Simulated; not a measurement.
# Counting the atoms in a cell of AgO

AgO, tetragonal, space group I4̄2m (No. 121), with a = 4.898 Å and c = 9.170 Å. Cell and atoms were relaxed with PBEsol.

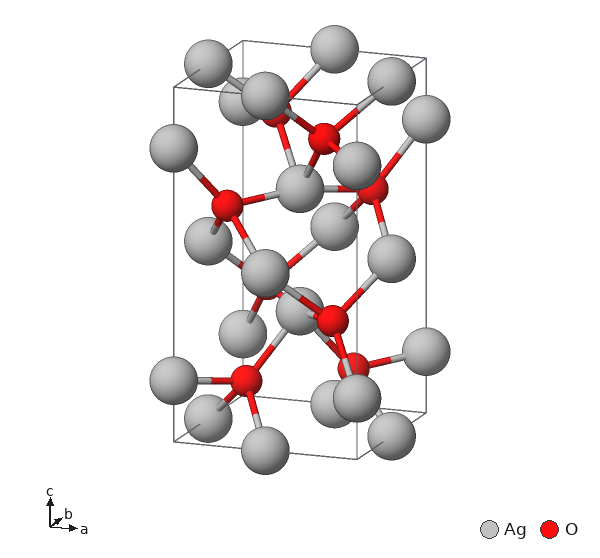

An atom on a face belongs half to this cell, one on an edge a quarter and one at a corner an eighth, since the neighbouring cells share it. That gives:

```
element       place  drawn  share of each  atoms
     Ag  on an edge     16            1/4      4
     Ag   on a face      4            1/2      2
     Ag      inside      2              1      2
      O      inside      8              1      8
```

So the cell holds 8 Ag and 8 O, which is eight formula units of AgO.

Its volume is 220.04 Å³ and the atoms in it weigh 990.94 u, so the density is 990.94 × 1.6605 / 220.04 = 7.48 g/cm³.

Run time: 3.1 min on 4 threads of Arm Neoverse V1, shared host (cell relaxation, PBEsol, AgO, 8 atoms, k-mesh 8×8×8, cutoff 420 eV).
